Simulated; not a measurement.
# Run report: Hf₂N, single-point calculation

- system: Hf₂N (P4₂/mnm, 6 atoms in the cell)
- method: DFT r2SCAN, scalar-relativistic, plane waves, PAW, no spin polarisation

The structure derives from a Materials Project entry. Figures and captions count atoms from 1; the log counts them from 0 in places.

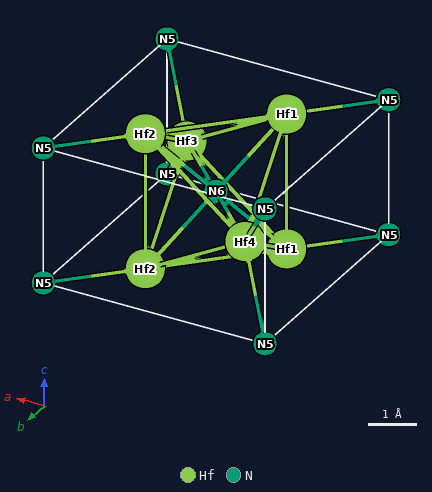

Fig. 1: The structure (ball-and-stick view of the cell of the calculation, seen at an oblique angle; atoms are numbered from 1 in the order of the input).

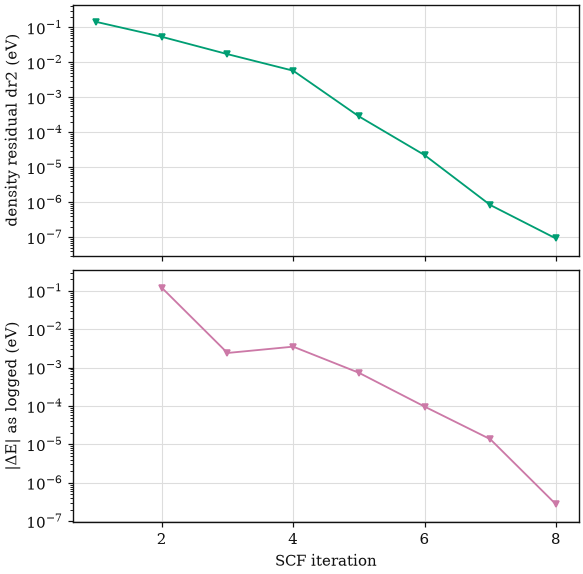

Fig. 2: Convergence of the self-consistent field: density residual dr2 and size of the energy change against the SCF iteration. The residual falls at every step.

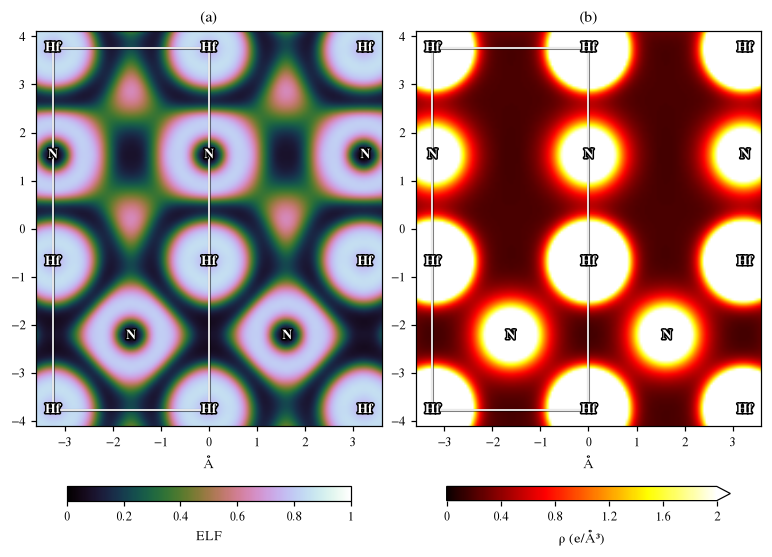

Fig. 3: (a) electron localisation function; (b) valence electron density on the (110) plane of the conventional cell. Hf–N (2.24 Å): ρ is about 0.54 e/Å³ halfway; the ELF peaks at about 0.80 in the valence shell of N, 0.6 Å from its nucleus, and drops to about 0.15 between the two atoms (a polar contact without a shared pair, in a metal). Hf–Hf (3.08 Å): the density is about 0.17 e/Å³ at the midpoint; the ELF is about 0.10 at the midpoint (no shared electron pair). Hf–Hf (3.25 Å): ρ at the midpoint is about 0.19 e/Å³; the ELF is about 0.25 at the midpoint (no shared electron pair). Away from the nuclei the density in this plane falls to 0.17 e/Å³ at its lowest.5. The strong features right at Hf lie inside the PAW spheres (semicore, d or f shells) and say nothing about bonding. The fields are those of the smooth PAW valence density.

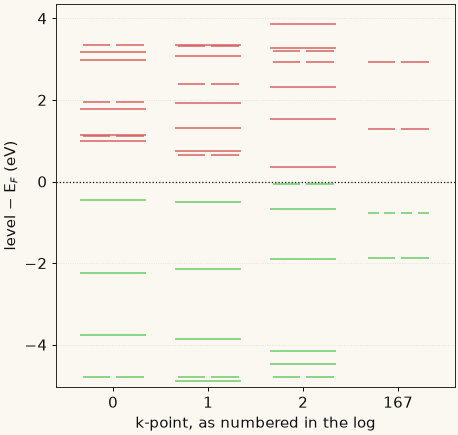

Fig. 4: Kohn–Sham levels near the Fermi level (dotted) at the few k-points that the log prints; levels within 0.02 eV of each other stand side by side. The system is metallic on the full mesh.

The input and output of the run follow.

## The input
```yaml
crystal:
  lattice:
    - [5.3251070796, 0.0, 0.0]
    - [0.0, 5.3251070796, 0.0]
    - [0.0, 0.0, 3.2499869525]
  atoms:
    - { symbol: Hf, position: [0.2954865867, 0.2954865867, 0.0] }
    - { symbol: Hf, position: [0.7045134133, 0.7045134133, 0.0] }
    - { symbol: Hf, position: [0.7954865867, 0.2045134133, 0.5] }
    - { symbol: Hf, position: [0.2045134133, 0.7954865867, 0.5] }
    - { symbol: "N", position: [0.0, 0.0, 0.0] }
    - { symbol: "N", position: [0.5, 0.5, 0.5] }
basis:
  ecutwfc: 500
kpoints:
  mp_grid: { grid: [10, 10, 14] }
hamiltonian:
  xc: r2scan
scf:
  occupations: { method: gaussian, width: 0.15 }
output:
  forces: true
  stress: true
  eigenvalues: true
  write_density: true
  write_potential: true
  elf: true
  volumetric_format: npy
```

Command:
```bash
dft run input.yaml --threads 2 --pin off --max-ram 5120MiB --backend cpu --events-out ev --progress --plain --runs-dir out
```

## What the program printed
```
Engine: dft, x86_64-unknown-linux-gnu
Pseudopotentials: kind: paw
Pseudopotential: Hf, paw, valence charge 26, recommended cutoff 500 eV (meta_gga), Hf.paw
Pseudopotential: N, paw, valence charge 5, recommended cutoff 500 eV (meta_gga), N.paw
Functional definition: r2SCAN
  parameter k0 = 0.174
  parameter k1 = 0.065
  parameter a1 = 4.9479
  exchange = r2scan_x(k0 = k0, k1 = k1, a1 = a1)
  correlation = r2scan_c
Crystal: 6 atoms, lattice volume = 92.159 Å³
Basis set: ecut = 500 eV, 2343 PW (Γ), exchange–correlation on 160×160×96 points (64 copies of the dense FFT grid, shifted against one another)
Bands: 69, of which v1, the nominal top of the filled ones, is band 57 counted from 1 (56 counted from 0)
Symmetry: 16 space group operations
Space group: P42/mnm (ITA 136), of the structure as read, at distance tolerance 4.5e-5 Å
k-points: 168 of 1400
Non-local potential: Hf, projectors of the file, l = 0: 3, l = 1: 2, l = 2: 2, l = 3: 3
Non-local potential: N, projectors of the file, l = 0: 2, l = 1: 2, l = 2: 1
PAW form: soft (Blöchl's): semilocal exchange-correlation on the pseudo side does not see the compensation charge
PAW frozen core: Hf, regenerated for the run's functional (the file was generated under x = pbe(κ = 0.804, μ = 0.2195149727645171), c = pbe(β = 0.06672455060314922))
PAW frozen core: N, regenerated for the run's functional (the file was generated under x = pbe(κ = 0.804, μ = 0.2195149727645171), c = pbe(β = 0.06672455060314922))
PAW one-centre angular grid: Hf, 974 points (default); XC on 160 Gauss nodes
PAW one-centre angular grid: N, 302 points (default); XC on 160 Gauss nodes
Initial density: superposition of atomic densities (neutral atoms: chi_scale 0, normalization atom), corrected by the library's trained network
Initial wavefunctions: pseudopotential atomic-orbital guess
Functional: x = r2scan, c = r2scan; τ floored in thin density (d = 2e-4 eV/Å³)
SCF iter   1: F=—  HF=-63709.851714 eV  |F-HF|=—  |Δ(HF+E_count)|=         —  Δρ=1.35e-2  dr2=1.45e-1  dr2_τ=3.37e-1  ethr=1.77e-3  ⟨swp⟩=4.5  Hψ=33672  notcnv=0  defer=69
preconditioner: auto → Kerker (q_TF=auto, 2.827 Å⁻¹)  [metal: Δε(μ)=0.001 eV  Ē_g=18.790 eV  σ=0.150 eV  W_gap=0.00  n_scr=38 (ndim 8)  ℏωp=39.8 eV  f_vac=0.000  D(μ)=2.43/eV (n_scr^D=10)]
SCF iter   2: F=—  HF=-63709.973185 eV  |F-HF|=—  |Δ(HF+E_count)|=   1.21e-1  Δρ=7.60e-3  dr2=5.42e-2  dr2_τ=4.02e-3  ethr=1.27e-4  ⟨swp⟩=2.0  Hψ=24178  notcnv=0  defer=832
SCF iter   3: F=—  HF=-63709.970774 eV  |F-HF|=—  |Δ(HF+E_count)|=   2.41e-3  Δρ=5.09e-3  dr2=1.73e-2  dr2_τ=1.32e-3  ethr=4.76e-5  ⟨swp⟩=2.0  Hψ=17221  notcnv=0  defer=832
SCF iter   4: F=—  HF=-63709.974296 eV  |F-HF|=—  |Δ(HF+E_count)|=   3.52e-3  Δρ=2.57e-3  dr2=5.82e-3  dr2_τ=2.45e-4  ethr=1.52e-5  ⟨swp⟩=1.2  Hψ=10793  notcnv=0  defer=832
SCF iter   5: F=—  HF=-63709.975032 eV  |F-HF|=—  |Δ(HF+E_count)|=   7.36e-4  Δρ=5.90e-4  dr2=2.88e-4  dr2_τ=9.22e-6  ethr=5.10e-6  ⟨swp⟩=2.0  Hψ=17640  notcnv=0  defer=832
SCF iter   6: F=—  HF=-63709.975128 eV  |F-HF|=—  |Δ(HF+E_count)|=   9.68e-5  Δρ=1.50e-4  dr2=2.25e-5  dr2_τ=5.40e-7  ethr=2.53e-7  ⟨swp⟩=2.0  Hψ=17645  notcnv=0  defer=832
SCF iter   7: F=—  HF=-63709.975142 eV  |F-HF|=—  |Δ(HF+E_count)|=   1.37e-5  Δρ=2.02e-5  dr2=8.41e-7  dr2_τ=2.92e-8  ethr=1.97e-8  ⟨swp⟩=2.0  Hψ=17740  notcnv=0  defer=832
SCF iter   8: F=-63709.975142 eV  HF=-63709.975142 eV  |F-HF|=3.11e-8  |Δ(HF+E_count)|=   2.75e-7  Δρ=1.07e-5  dr2=9.27e-8  dr2_τ=1.46e-8  ethr=8.77e-11  ⟨swp⟩=11.3  Hψ=86679  notcnv=0
SCF 1 converged in 8 iterations: F = -63709.975142 eV  dr2 = 9.27e-8
  greatest PAW one-centre occupation: 0.998 electrons in one spin orbital (limit 2), on the Hf atom at site 3 (counted from 0), in its partial waves of l = 3
SCF converged after 8 iterations
Free energy (F): -63709.975142 eV
Harris-Foulkes:  -63709.975142 eV  (|F-HF|=3.11e-8)
Internal energy: -63709.947946 eV  (E = F + TS)
E sigma→0 (E₀):  -63709.961544 eV
Entropy (-TS):   -0.027196 eV (-4.533 meV/atom)
Fermi energy:    20.950425 eV
--- Per-component energies (eV) ---
  E_band       = 304.552579
  E_kinetic    = 1962.660470
  E_local      = -20038.281903  (includes V_loc(G=0)·N_el)
  E_nonlocal   = -4904.116334
  E_hartree    = 9457.906948
  E_xc         = -1255.215816
  E_vxc        = -1345.609945  (∫ρ·V_xc dr)
  E_paw        = -28065.811845  (= ΣΔE_a)
  E_vpaw       = 5646.752323  (= ΣTr[D̂ρ^β])
  E_aug_tail   = 0.000032  (compensation charges beyond the density's cutoff)
  E_vtau       = 67.336724  (kinetic-family band-sum trace: ∫τ·v_τ [+ j·A + Jᵃ·Aᵃ] dr)
  E_ewald      = -20868.316457
  E_core_change = 1.226958  (= ΣΔE_core)
  E_smearing   = -0.027196  (= −TS)
  E_closure    = 0.000000  (closes the sum)
  Σ components = -63709.975142   (vs F -63709.975142, Δ=0.00e0)
--- Forces (eV/Å), atoms counted from 1 ---
  atom   1  Hf    -0.00280723    -0.00280723     0.00000000
  atom   2  Hf     0.00280723     0.00280723     0.00000000
  atom   3  Hf    -0.00280723     0.00280723     0.00000000
  atom   4  Hf     0.00280723    -0.00280723     0.00000000
  atom   5  N      0.00000000    -0.00000000     0.00000000
  atom   6  N     -0.00000000     0.00000000     0.00000000
  max |Σ_I F_I| component: 6.94e-18 eV/Å
--- Stress (GPa, compression-positive) ---
        0.073310       0.000000       0.000000
        0.000000       0.073310       0.000000
        0.000000       0.000000      -0.072650
  P = ⅓ Tr σ = 0.0247 GPa (0.247 kbar)
--- Band table (eV; the first three rows and the last of 168) ---
  k-point 0: bands = ["-42.6490", "-42.5831", "-42.5831", "-42.5539", "-11.4543", "-10.9854", "-10.9047", "-10.9047", "-10.6758", "-10.5211", "-10.4430", "-10.4430", "-10.3340", "-10.3340", "-10.3220", "-10.3078", "3.6763", "5.3999", "8.9283", "8.9364", "8.9364", "8.9555", "8.9696", "8.9784", "8.9784", "8.9820", "8.9820", "8.9830", "8.9866", "8.9907", "8.9907", "8.9911", "8.9914", "9.0067", "9.0093", "9.0093", "9.0170", "9.0190", "9.0190", "9.0203", "9.0255", "9.0450", "9.0455", "9.0559", "9.0559", "9.0780", "13.9019", "13.9019", "15.1469", "15.8305", "16.1556", "16.1556", "17.1949", "18.7030", "20.5018", "21.9377", "22.0695", "22.0695", "22.1001", "22.7303", "22.9090", "22.9090", "23.9364", "24.1168", "24.3010", "24.3010", "27.2417", "27.2417", "27.7726"]
  k-point 1: bands = ["-42.6470", "-42.5822", "-42.5822", "-42.5543", "-11.4412", "-10.9754", "-10.8958", "-10.8958", "-10.6911", "-10.5296", "-10.4639", "-10.4639", "-10.3489", "-10.3380", "-10.3380", "-10.3146", "3.7173", "5.3927", "8.9305", "8.9389", "8.9389", "8.9575", "8.9688", "8.9752", "8.9752", "8.9809", "8.9809", "8.9839", "8.9847", "8.9897", "8.9925", "8.9948", "8.9948", "9.0078", "9.0078", "9.0091", "9.0158", "9.0203", "9.0203", "9.0208", "9.0277", "9.0437", "9.0444", "9.0539", "9.0539", "9.0761", "13.9937", "13.9937", "14.9455", "16.0612", "16.1588", "16.1588", "17.0893", "18.7968", "20.4411", "21.5951", "21.5951", "21.7114", "22.2565", "22.8686", "23.3331", "23.3331", "24.0234", "24.2627", "24.2627", "24.2926", "27.3118", "27.3118", "27.6016"]
  k-point 2: bands = ["-42.6412", "-42.5800", "-42.5800", "-42.5555", "-11.4033", "-10.9462", "-10.8698", "-10.8698", "-10.7325", "-10.5574", "-10.5206", "-10.5206", "-10.4224", "-10.3514", "-10.3514", "-10.3350", "3.8329", "5.3679", "8.9370", "8.9458", "8.9458", "8.9630", "8.9675", "8.9676", "8.9676", "8.9792", "8.9822", "8.9822", "8.9862", "8.9890", "8.9959", "8.9992", "8.9992", "9.0064", "9.0064", "9.0120", "9.0125", "9.0221", "9.0229", "9.0229", "9.0305", "9.0427", "9.0433", "9.0486", "9.0486", "9.0704", "14.2509", "14.2509", "14.6239", "16.1648", "16.1648", "16.4917", "16.8051", "19.0523", "20.2778", "20.9040", "20.9040", "21.3152", "22.4893", "23.2620", "23.8918", "23.8918", "24.1497", "24.1497", "24.2188", "24.8037", "27.2045", "27.5579", "27.5579"]
  k-point 167: bands = ["-42.5832", "-42.5832", "-42.5680", "-42.5680", "-11.2887", "-11.2887", "-11.0611", "-11.0611", "-10.5683", "-10.5683", "-10.5505", "-10.5505", "-10.5351", "-10.5351", "-10.4124", "-10.4124", "4.7411", "4.7411", "8.9594", "8.9594", "8.9796", "8.9796", "8.9804", "8.9804", "8.9835", "8.9835", "8.9842", "8.9842", "8.9851", "8.9851", "8.9960", "8.9960", "9.0084", "9.0084", "9.0087", "9.0087", "9.0152", "9.0152", "9.0221", "9.0221", "9.0259", "9.0259", "9.0283", "9.0283", "9.0563", "9.0563", "14.8967", "14.8967", "15.2574", "15.2574", "15.7788", "15.7788", "19.0894", "19.0894", "20.1757", "20.1757", "20.1778", "20.1778", "22.2299", "22.2299", "23.8803", "23.8803", "25.7857", "25.7857", "26.8271", "26.8271", "27.4167", "27.4167", "27.8686"]
```

## Key numbers

- outcome: converged
- space group (tolerance 0.01 Å): P4₂/mnm (136)
- electrons treated: 114
- free energy: −63709.9751 eV
- Fermi energy: 20.950 eV
- gap on the k-point mesh: none (metallic)
- pressure: 0.02 GPa
- largest force (length of the vector): 0.004 eV/Å
- hardware: 2 threads of AMD EPYC (Zen 3), 189 GiB of memory available, shared host
- wall time: 3.3 min (CPU time 5.7 min)
- peak memory: 1.2 GiB

## Notes

Spin–orbit coupling is left out, which matters for Hf.
